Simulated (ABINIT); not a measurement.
# Quasiparticle gap of WO3 (P6/mmm) in ABINIT, part 2 of 3

Wanted: ground state, empty states, screening and self-energy for WO3 (P6/mmm).

ABINIT 10.8.3; PBEsol and many-body steps on it, plane waves. Known limits of the many-body steps: not at the basis limit; no spin-orbit coupling; coarse k mesh.

So far. Step 2 (Ground state): The gap is indirect, with the least direct gap 0.88 eV higher.

## 3. Bands along the symmetry lines

Level of this step: DFT, PBEsol, plane waves, norm-conserving pseudopotentials (ABINIT).

The cheap functional maps the bands first; the places of the edges decide which points the dearer methods must see.

Input file run.abi:

```
acell 3*1.0 Angstrom
rprim 
  7.297999999989 0.000000000003 0.000000000000
  -3.648999999997 6.320253396808 0.000000000000
  0.000000000000 0.000000000000 3.899000000000
ntypat 2
znucl 74 8
natom 12
typat 1 1 1 2 2 2 2 2 2 2 2 2
xred 
  0.500000000000 0.000000000000 0.000000000000
  0.500000000000 0.500000000000 0.000000000000
  0.000000000000 0.500000000000 0.000000000000
  0.500000000000 0.000000000000 0.500000000000
  0.500000000000 0.500000000000 0.500000000000
  0.000000000000 0.500000000000 0.500000000000
  0.212000000000 0.424000000000 0.000000000000
  0.788000000000 0.212000000000 0.000000000000
  0.576000000000 0.788000000000 0.000000000000
  0.788000000000 0.576000000000 0.000000000000
  0.212000000000 0.788000000000 0.000000000000
  0.424000000000 0.212000000000 0.000000000000
pp_dirpath "pseudos"
pseudos "W.upf, O.upf"
ecut 36
iscf -2
irdden 1
kptopt 0
nkpt 39
kpt 
  0.00000000 0.00000000 0.00000000
  0.12500000 0.00000000 0.00000000
  0.25000000 0.00000000 0.00000000
  0.37500000 0.00000000 0.00000000
  0.50000000 0.00000000 0.00000000
  0.45833333 0.08333333 0.00000000
  0.41666666 0.16666666 0.00000000
  0.37500000 0.25000000 0.00000000
  0.33333333 0.33333333 0.00000000
  0.25000000 0.25000000 0.00000000
  0.16666666 0.16666666 0.00000000
  0.08333333 0.08333333 0.00000000
  0.00000000 0.00000000 0.00000000
  0.00000000 0.00000000 0.12500000
  0.00000000 0.00000000 0.25000000
  0.00000000 0.00000000 0.37500000
  0.00000000 0.00000000 0.50000000
  0.12500000 0.00000000 0.50000000
  0.25000000 0.00000000 0.50000000
  0.37500000 0.00000000 0.50000000
  0.50000000 0.00000000 0.50000000
  0.45833333 0.08333333 0.50000000
  0.41666666 0.16666666 0.50000000
  0.37500000 0.25000000 0.50000000
  0.33333333 0.33333333 0.50000000
  0.25000000 0.25000000 0.50000000
  0.16666666 0.16666666 0.50000000
  0.08333333 0.08333333 0.50000000
  0.00000000 0.00000000 0.50000000
  0.50000000 0.00000000 0.50000000
  0.50000000 0.00000000 0.37500000
  0.50000000 0.00000000 0.25000000
  0.50000000 0.00000000 0.12500000
  0.50000000 -0.00000000 0.00000000
  0.33333333 0.33333333 0.50000000
  0.33333333 0.33333333 0.37500000
  0.33333333 0.33333333 0.25000000
  0.33333333 0.33333333 0.12500000
  0.33333333 0.33333333 0.00000000
istwfk *1
nband 63
nbdbuf 10
tolwfr 1e-07
nstep 50
prtwf 0
prtvol 0
indata_prefix "in"
outdata_prefix "out"
tmpdata_prefix "tmp"
```

On the command line:

```
OMP_NUM_THREADS=1 mpirun -n 4 abinit run.abi > log
```

Numbers of over 12 decimals in the logs are rounded to 6 here.

Output:

```text
.Version 10.8.3 of ABINIT. v10.8.2 released Aug 2026.

 Symmetries : space group P6/m m m (#191); Bravais hP (primitive hexag.)
[... echo of the input left out ...]
== DATASET  1 ==================================================================
-   mpi_nproc: 4, omp_nthreads: 1 (-1 if OMP is not activated)

--- !DatasetInfo
iteration_state: {dtset: 1, }
dimensions: {natom: 12, nkpt: 39, mband: 63, nsppol: 1, nspinor: 1, nspden: 1, mpw: 12584, }
cutoff_energies: {ecut:  36.0, pawecutdg:  -1.0, }
electrons: {nelect:   9.60000000E+01, charge:   0.00000000E+00, occopt:   1.00000000E+00, tsmear:   1.00000000E-02, }

 Real(R)+Recip(G) space primitive vectors, cartesian coordinates (Bohr,Bohr^-1):
 R(1)= 13.7912213  0.0000000  0.0000000  G(1)=  0.0725099  0.0418636  0.0000000
 R(2)= -6.8956106 11.9435480  0.0000000  G(2)=  0.0000000  0.0837272  0.0000000
 R(3)=  0.0000000  0.0000000  7.3680422  G(3)=  0.0000000  0.0000000  0.1357213
 Unit cell volume ucvol=  1.2136353E+03 bohr^3
 Angles (23,13,12)=  9.00000000E+01  9.00000000E+01  1.20000000E+02 degrees

 getcut: wavevector=  0.0000  0.0000  0.0000  ngfft=  80  80  40
         ecut(hartree)=     36.000   => boxcut(ratio)=   2.00998

--- Pseudopotential description ------------------------------------------------
- W Generated using ONCVPSP code by D. R. Hamann
- 74.00000  14.00000  180301                  znucl, zion, pspdat
12 -116133 3 -1 1396                          pspcod,pspxc,lmax,lloc,mmax
     nproj     2     2     2     2
  pspatm : epsatm=   11.51367016
         --- l  ekb(1:nproj) -->
             0   13.027742    1.852033
             1    9.109631    1.414397
             2    4.487527    0.514612
[...]
pspatm: atomic psp has been read  and splines computed

- O Generated using ONCVPSP code by D. R. Hamann
-  8.00000   6.00000  180301                  znucl, zion, pspdat
12 -116133 2 -1 936                           pspcod,pspxc,lmax,lloc,mmax
     nproj     2     2     1     0
  pspatm : epsatm=    6.22910120
         --- l  ekb(1:nproj) -->
[...]
2   -1.335834
 pspatm: atomic psp has been read  and splines computed

--------------------------------------------------------------------------------

================================================================================
 prteigrs : about to open file out_EIG
 Non-SCF case, kpt    1 (  0.00000  0.00000  0.00000), residuals and eigenvalues=
  8.45E-08  7.82E-08  8.33E-08  3.56E-08  3.92E-08  7.43E-08  7.29E-08  3.49E-08
  5.96E-08  4.96E-08  3.67E-08  6.63E-08  4.41E-08  4.26E-08  6.82E-08  5.22E-08
  8.45E-08  2.34E-08  7.60E-08  4.58E-08  8.58E-08  7.29E-08  7.30E-08  8.78E-08
[...]
1.99E-08  7.45E-08  9.51E-07  5.66E-07  9.85E-08  2.00E-05  4.53E-04
 -2.6464E+00 -2.6463E+00 -2.6463E+00 -1.3357E+00 -1.3352E+00 -1.3352E+00
[...]
--- !ResultsGS
iteration_state: {dtset: 1, }
comment   : Summary of ground state results
lattice_vectors:
- [ 13.7912213,   0.0000000,   0.0000000, ]
- [ -6.8956106,  11.9435480,   0.0000000, ]
- [  0.0000000,   0.0000000,   7.3680422, ]
lattice_lengths: [  13.79122,   13.79122,    7.36804, ]
lattice_angles: [ 90.000,  90.000, 120.000, ] # degrees, (23, 13, 12)
lattice_volume:   1.2136353E+03
convergence: {deltae:  0.000E+00, res2:  0.000E+00, residm:  9.980E-08, diffor:  0.000E+00, }
etotal    :  -3.76071786E+02
entropy   :   0.00000000E+00
fermie    :   1.03723736E-01
cartesian_stress_tensor: null
pressure_GPa: null
xred      :
- [  5.0000E-01,   1.0777E-29,   0.0000E+00,  W]
- [  5.0000E-01,   5.0000E-01,   0.0000E+00,  W]
- [  1.8096E-17,   5.0000E-01,   0.0000E+00,  W]
- [  5.0000E-01,   1.0777E-29,   5.0000E-01,  O]
- [  5.0000E-01,   5.0000E-01,   5.0000E-01,  O]
- [  1.8096E-17,   5.0000E-01,   5.0000E-01,  O]
[...]
- [  2.1200E-01,   7.8800E-01,   0.0000E+00,  O]
- [  4.2400E-01,   2.1200E-01,   0.0000E+00,  O]
cartesian_forces: null
force_length_stats: {min: null, max: null, mean: null, }

 Integrated electronic density in atomic spheres:
 ------------------------------------------------
 Atom  Sphere_radius  Integrated_density
[...]
================================================================================

 ----iterations are completed or convergence reached----

 Mean square residual over all n,k,spin=   58.363E-09; max=  99.804E-09
 reduced coordinates (array xred) for   12 atoms
[...]
0.212000000000      0.788000000000      0.000000000000
       0.424000000000      0.212000000000      0.000000000000

 cartesian coordinates (angstrom) at end:
    1      3.649000     1.5e-12     0.000000
    2      1.824500     3.160127     0.000000
    3     -1.824500     3.160127     0.000000
[...]
11     -1.328236     4.980360     0.000000
   12      2.320764     1.339894     0.000000
 length scales=  1.889726125908  1.889726125908  1.889726125908 bohr
              =  1.000000000000  1.000000000000  1.000000000000 angstroms
 prteigrs : about to open file out_EIG
 Eigenvalues (hartree) for nkpt=  39  k points:
 kpt#   1, nband= 63, wtk=  1.00000, kpt=  0.0000  0.0000  0.0000 (reduced coord)
[...]
kpt#   2, nband= 63, wtk=  1.00000, kpt=  0.1250  0.0000  0.0000 (reduced coord)
[...]
kpt#   3, nband= 63, wtk=  1.00000, kpt=  0.2500  0.0000  0.0000 (reduced coord)
[...]
kpt#  38, nband= 63, wtk=  1.00000, kpt=  0.3333  0.3333  0.1250 (reduced coord)
[...]
0.25066    0.34937    0.34938    0.36562    0.40606    0.42045    0.42331
 kpt#  39, nband= 63, wtk=  1.00000, kpt=  0.3333  0.3333  0.0000 (reduced coord)
[...]
0.04089    0.04841    0.05262    0.05613    0.05613    0.06396    0.06396    0.07857
   0.16682    0.16682    0.17422    0.19350    0.22671    0.22970    0.22970    0.25012
   0.25012    0.31749    0.31750    0.33184    0.40158    0.40824    0.41752

== END DATASET(S) ==============================================================
================================================================================

 -outvars: echo values of variables after computation  --------
            nband          63
             nkpt          39
          spgroup         191
 [... the other variables as echoed above ...]

 Calculation completed.
```

The job ended after 3.6 min (4 MPI ranks of Arm Neoverse V1, shared host; peak memory 0.84 GiB; 15 min of CPU time).

Numbers from this step:

```
gap                        : 0.5521 eV
k of the valence top       : 0, 0, 0.5
k of the conduction bottom : 0, 0, 0
least direct gap           : 1.431 eV
```

The gap is 0.552 eV, as in the run before at this level.

Electronic bands along the path, in eV, zero at the top of the highest filled band:

```csv
point,band 45,band 46,band 47,band 48,band 49,band 50,band 51,band 52
Γ,-1.09,-0.92,-0.88,-0.88,0.55,0.67,0.67,2.40
M,-1.18,-0.91,-0.88,-0.82,0.63,2.54,2.61,2.62
K,-1.29,-1.08,-1.08,-0.68,1.72,1.72,1.92,2.44
Γ,-1.09,-0.92,-0.88,-0.88,0.55,0.67,0.67,2.40
A,-1.31,-0.07,0.00,0.00,2.43,2.43,3.76,3.81
L,-0.59,-0.54,-0.44,-0.03,2.66,3.54,3.80,4.16
H,-0.84,-0.31,-0.22,-0.22,2.50,4.00,4.00,4.01
A,-1.31,-0.07,0.00,0.00,2.43,2.43,3.76,3.81
jump to L,-0.59,-0.54,-0.44,-0.03,2.66,3.54,3.80,4.16
M,-1.18,-0.91,-0.88,-0.82,0.63,2.54,2.61,2.62
jump to H,-0.84,-0.31,-0.22,-0.22,2.50,4.00,4.00,4.01
K,-1.29,-1.08,-1.08,-0.68,1.72,1.72,1.92,2.44
```

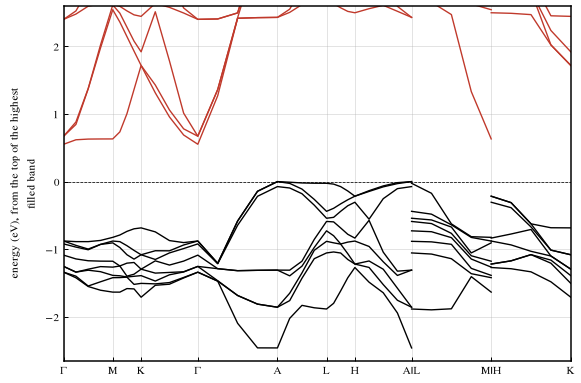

Electronic bands along the path; lines of filled and empty bands in two colours.

## 4. Empty states on the mesh, 3×3×4 mesh, 456 bands

The sums over transitions need many empty states on a uniform mesh; this step solves for them.

Input file run.abi:

```
acell 3*1.0 Angstrom
rprim 
  7.297999999989 0.000000000003 0.000000000000
  -3.648999999997 6.320253396808 0.000000000000
  0.000000000000 0.000000000000 3.899000000000
ntypat 2
znucl 74 8
natom 12
typat 1 1 1 2 2 2 2 2 2 2 2 2
xred 
  0.500000000000 0.000000000000 0.000000000000
  0.500000000000 0.500000000000 0.000000000000
  0.000000000000 0.500000000000 0.000000000000
  0.500000000000 0.000000000000 0.500000000000
  0.500000000000 0.500000000000 0.500000000000
  0.000000000000 0.500000000000 0.500000000000
  0.212000000000 0.424000000000 0.000000000000
  0.788000000000 0.212000000000 0.000000000000
  0.576000000000 0.788000000000 0.000000000000
  0.788000000000 0.576000000000 0.000000000000
  0.212000000000 0.788000000000 0.000000000000
  0.424000000000 0.212000000000 0.000000000000
pp_dirpath "pseudos"
pseudos "W.upf, O.upf"
ecut 36
ngkpt 3 3 4
nshiftk 1
shiftk 0 0 0
kptopt 1
chksymbreak 0
iscf -2
irdden 1
istwfk *1
nband 456
nbdbuf 40
tolwfr 1e-09
nstep 60
prtvol 0
indata_prefix "in"
outdata_prefix "out"
tmpdata_prefix "tmp"
```

Output:

```text
.Version 10.8.3 of ABINIT. v10.8.2 released Aug 2026.

 Symmetries : space group P6/m m m (#191); Bravais hP (primitive hexag.)
[... echo of the input left out ...]
== DATASET  1 ==================================================================
-   mpi_nproc: 4, omp_nthreads: 1 (-1 if OMP is not activated)

--- !DatasetInfo
iteration_state: {dtset: 1, }
dimensions: {natom: 12, nkpt: 9, mband: 456, nsppol: 1, nspinor: 1, nspden: 1, mpw: 12560, }
cutoff_energies: {ecut:  36.0, pawecutdg:  -1.0, }
electrons: {nelect:   9.60000000E+01, charge:   0.00000000E+00, occopt:   1.00000000E+00, tsmear:   1.00000000E-02, }

 Real(R)+Recip(G) space primitive vectors, cartesian coordinates (Bohr,Bohr^-1):
 R(1)= 13.7912213  0.0000000  0.0000000  G(1)=  0.0725099  0.0418636  0.0000000
 R(2)= -6.8956106 11.9435480  0.0000000  G(2)=  0.0000000  0.0837272  0.0000000
 R(3)=  0.0000000  0.0000000  7.3680422  G(3)=  0.0000000  0.0000000  0.1357213
 Unit cell volume ucvol=  1.2136353E+03 bohr^3
 Angles (23,13,12)=  9.00000000E+01  9.00000000E+01  1.20000000E+02 degrees

 getcut: wavevector=  0.0000  0.0000  0.0000  ngfft=  80  80  40
         ecut(hartree)=     36.000   => boxcut(ratio)=   2.00998

--- Pseudopotential description ------------------------------------------------
- W Generated using ONCVPSP code by D. R. Hamann
- 74.00000  14.00000  180301                  znucl, zion, pspdat
12 -116133 3 -1 1396                          pspcod,pspxc,lmax,lloc,mmax
     nproj     2     2     2     2
  pspatm : epsatm=   11.51367016
         --- l  ekb(1:nproj) -->
             0   13.027742    1.852033
             1    9.109631    1.414397
             2    4.487527    0.514612
[...]
pspatm: atomic psp has been read  and splines computed

- O Generated using ONCVPSP code by D. R. Hamann
-  8.00000   6.00000  180301                  znucl, zion, pspdat
12 -116133 2 -1 936                           pspcod,pspxc,lmax,lloc,mmax
     nproj     2     2     1     0
  pspatm : epsatm=    6.22910120
         --- l  ekb(1:nproj) -->
[...]
2   -1.335834
 pspatm: atomic psp has been read  and splines computed

--------------------------------------------------------------------------------

================================================================================
 prteigrs : about to open file out_EIG
 Non-SCF case, kpt    1 (  0.00000  0.00000  0.00000), residuals and eigenvalues=
  2.57E-10  6.11E-10  7.72E-10  9.49E-10  8.62E-10  9.84E-10  9.71E-10  9.48E-10
  9.76E-10  2.36E-10  5.04E-10  5.56E-10  1.04E-10  1.15E-10  1.22E-10  1.51E-10
  1.39E-10  1.83E-10  1.15E-10  1.31E-10  1.21E-10  2.43E-10  7.01E-10  5.59E-10
[...]
-2.6464E+00 -2.6463E+00 -2.6463E+00 -1.3357E+00 -1.3352E+00 -1.3352E+00
 -1.3322E+00 -1.3307E+00 -1.3307E+00 -1.3281E+00 -1.3278E+00 -1.3278E+00
 -5.7665E-01 -5.5710E-01 -5.5710E-01 -5.2974E-01 -5.2974E-01 -5.2911E-01
[...]
3.5559E+00  3.5573E+00  3.5657E+00  3.5659E+00  3.5742E+00  3.5751E+00
  3.5839E+00  3.5950E+00  3.6033E+00  3.6072E+00  3.6147E+00  3.6258E+00
 prteigrs : prtvol=0 or 1, do not print more k-points.

--- !ResultsGS
iteration_state: {dtset: 1, }
comment   : Summary of ground state results
lattice_vectors:
- [ 13.7912213,   0.0000000,   0.0000000, ]
- [ -6.8956106,  11.9435480,   0.0000000, ]
- [  0.0000000,   0.0000000,   7.3680422, ]
lattice_lengths: [  13.79122,   13.79122,    7.36804, ]
lattice_angles: [ 90.000,  90.000, 120.000, ] # degrees, (23, 13, 12)
lattice_volume:   1.2136353E+03
convergence: {deltae:  0.000E+00, res2:  0.000E+00, residm:  9.981E-10, diffor:  0.000E+00, }
etotal    :  -3.76071786E+02
entropy   :   0.00000000E+00
fermie    :   1.03723736E-01
cartesian_stress_tensor: null
pressure_GPa: null
xred      :
- [  5.0000E-01,   1.0777E-29,   0.0000E+00,  W]
- [  5.0000E-01,   5.0000E-01,   0.0000E+00,  W]
- [  1.8096E-17,   5.0000E-01,   0.0000E+00,  W]
- [  5.0000E-01,   1.0777E-29,   5.0000E-01,  O]
- [  5.0000E-01,   5.0000E-01,   5.0000E-01,  O]
- [  1.8096E-17,   5.0000E-01,   5.0000E-01,  O]
[...]
- [  2.1200E-01,   7.8800E-01,   0.0000E+00,  O]
- [  4.2400E-01,   2.1200E-01,   0.0000E+00,  O]
cartesian_forces: null
force_length_stats: {min: null, max: null, mean: null, }

 Integrated electronic density in atomic spheres:
 ------------------------------------------------
 Atom  Sphere_radius  Integrated_density
[...]
================================================================================

 ----iterations are completed or convergence reached----

 Mean square residual over all n,k,spin=   48.000E-11; max=  99.813E-11
 reduced coordinates (array xred) for   12 atoms
[...]
0.212000000000      0.788000000000      0.000000000000
       0.424000000000      0.212000000000      0.000000000000

 cartesian coordinates (angstrom) at end:
    1      3.649000     1.5e-12     0.000000
    2      1.824500     3.160127     0.000000
    3     -1.824500     3.160127     0.000000
[...]
11     -1.328236     4.980360     0.000000
   12      2.320764     1.339894     0.000000
 length scales=  1.889726125908  1.889726125908  1.889726125908 bohr
              =  1.000000000000  1.000000000000  1.000000000000 angstroms
 prteigrs : about to open file out_EIG
 Eigenvalues (hartree) for nkpt=   9  k points:
 kpt#   1, nband=456, wtk=  0.02778, kpt=  0.0000  0.0000  0.0000 (reduced coord)
[...]
3.52373    3.52373    3.52375    3.53905    3.55590    3.55727    3.56575    3.56591
   3.57425    3.57510    3.58388    3.59504    3.60334    3.60724    3.61469    3.62580
 prteigrs : prtvol=0 or 1, do not print more k-points.

== END DATASET(S) ==============================================================
================================================================================

 -outvars: echo values of variables after computation  --------
            nband         456
             nkpt           9
          spgroup         191
 [... the other variables as echoed above ...]

 Calculation completed.
```

The job ended after 29 min (4 MPI ranks; peak memory 1.3 GiB; 1.9 h of CPU time).

This step gave:

| Quantity | Value |
| --- | --- |
| gap | 0.5521 eV |
| k of the valence top | 0, 0, 0.5 |
| k of the conduction bottom | 0, 0, 0 |
| least direct gap | 1.431 eV |
| k points computed | 9 |
| lowest point of the top converged band, above the valence top | 87.8272 eV |

On this mesh the gap is 0.552 eV.

## 5. Screening, 3×3×4 mesh, 302 bands, screening to 116.7 eV

The RPA dielectric matrix is built and inverted for each q.

This step: RPA screening on PBEsol, plane waves, norm-conserving pseudopotentials.

run.abi: that of step 4 with these lines changed.

```diff
@@ -30,10 +30,11 @@
 chksymbreak 0
-iscf -2
-irdden 1
 istwfk *1
-nband 456
-nbdbuf 40
-tolwfr 1e-09
-nstep 60
-prtvol 0
+occopt 1
+irdwfk 1
+optdriver 3
+nband 302
+ecuteps 4.29
+inclvkb 2
+awtr 1
+symchi 1
 indata_prefix "in"
```

Output:

```text
.Version 10.8.3 of ABINIT. v10.8.2 released Aug 2026.

 Symmetries : space group P6/m m m (#191); Bravais hP (primitive hexag.)
[... echo of the input left out ...]
== DATASET  1 ==================================================================
-   mpi_nproc: 4, omp_nthreads: 1 (-1 if OMP is not activated)

--- !DatasetInfo
iteration_state: {dtset: 1, }
dimensions: {natom: 12, nkpt: 9, mband: 302, nsppol: 1, nspinor: 1, nspden: 1, mpw: 12560, }
cutoff_energies: {ecut:  36.0, pawecutdg:  -1.0, }
electrons: {nelect:   9.60000000E+01, charge:   0.00000000E+00, occopt:   1.00000000E+00, tsmear:   1.00000000E-02, }

 SCREENING: Calculation of the susceptibility and dielectric matrices

 Based on a program developped by R.W. Godby, V. Olevano, G. Onida, and L. Reining.
 Incorporated in ABINIT by V. Olevano, G.-M. Rignanese, and M. Torrent.
.Using double precision arithmetic ; gwpc =  8

[... cell and pseudopotentials left out ...]
--------------------------------------------------------------------------------

 ==== K-mesh for the wavefunctions ====
 Number of points in the irreducible wedge :     9
[... list of points left out ...]
 Together with 24 symmetry operations and time-reversal symmetry
 yields    36 points in the full Brillouin Zone.

 ==== Q-mesh for the screening function ====
 Number of points in the irreducible wedge :     9
[... list of points left out ...]
 Together with 24 symmetry operations and time-reversal symmetry
 yields    36 points in the full Brillouin Zone.

 setmesh: FFT mesh size selected  =    45x   45x   27
          total number of points  =        54675

 vcoul_init : cutoff-mode = AUXILIARY_FUNCTION
 q-points for optical limit:   1
     1)      0.000010    0.000020    0.000030

- screening: taking advantage of time-reversal symmetry
- Maximum band index for partially occupied states nbvw = 48
- Remaining bands to be divided among processors   nbcw = 254
- Number of bands treated by each node ~63

 Number of electrons calculated from density =   96.0000; Expected =   96.0000
 average of density, n =  0.079101
 r_s =    1.4451
 omega_plasma =   27.1298 [eV]

 calculating chi0 at frequencies [eV] :
  1    0.000000E+00    0.000000E+00
  2    0.000000E+00    2.712983E+01

--------------------------------------------------------------------------------
  q-point number  1        q = ( 0.000000, 0.000000, 0.000000) [r.l.u.]
--------------------------------------------------------------------------------
[... chi0 elements left out ...]
 For q-point:  0.000010 0.000020 0.000030
  dielectric constant =  13.2213
  dielectric constant without local fields =  13.8278

  Average fulfillment of the sum rule on Im[epsilon] for q-point    1 :     71.57  [%]
[... wings left out ...]
  q-point number  2        q = ( 0.333333, 0.000000, 0.000000) [r.l.u.]
--------------------------------------------------------------------------------
[... chi0 elements left out ...]
  Average fulfillment of the sum rule on Im[epsilon] for q-point    2 :     79.02  [%]

 [... 7 further q-points ...]
```

Run time: 22 min. Hardware: 4 MPI ranks; peak memory 5.6 GiB; 89 min of CPU time.

This step gave:

```
ε∞ with local fields, on this mesh, along the program's q direction : 13.22
the same without local fields                                       : 13.83
plasma frequency                                                    : 27.13 eV
plane waves in the screening matrix                                 : 547
```

Local fields lower ε∞ by 4 %. On a Γ-centred mesh this coarse the value itself is usually too large, while a short band sum pulls it down.

[end of part 2 of 3]

[Paths, hosts, dates, memory and timing lines, banners, echoed tables and standing remarks are left out of the program output.]

[Logs are printed without paths, hosts, clocks, repeated set-up lines and the standing remarks that a program may print on its own settings, such as how far it seeks lower states.]

[Runs of the session that timed out or met a known fault of the program may be left out.]

[Hosts, paths, dates, database ids (printed as entryN), source tags and the programs' standing remarks are cut or masked in the printed files.]

[G0W0 gaps are taken among the corrected bands and points alone; a level outside them can change the order at an edge.]

[Where the unnamed code stands beside ABINIT at settings called matched, ABINIT's density can come from a denser mesh and the files from another edition; pairs whose starting gaps differed by over 0.03 eV were left out, so agreement reads better than it is.]
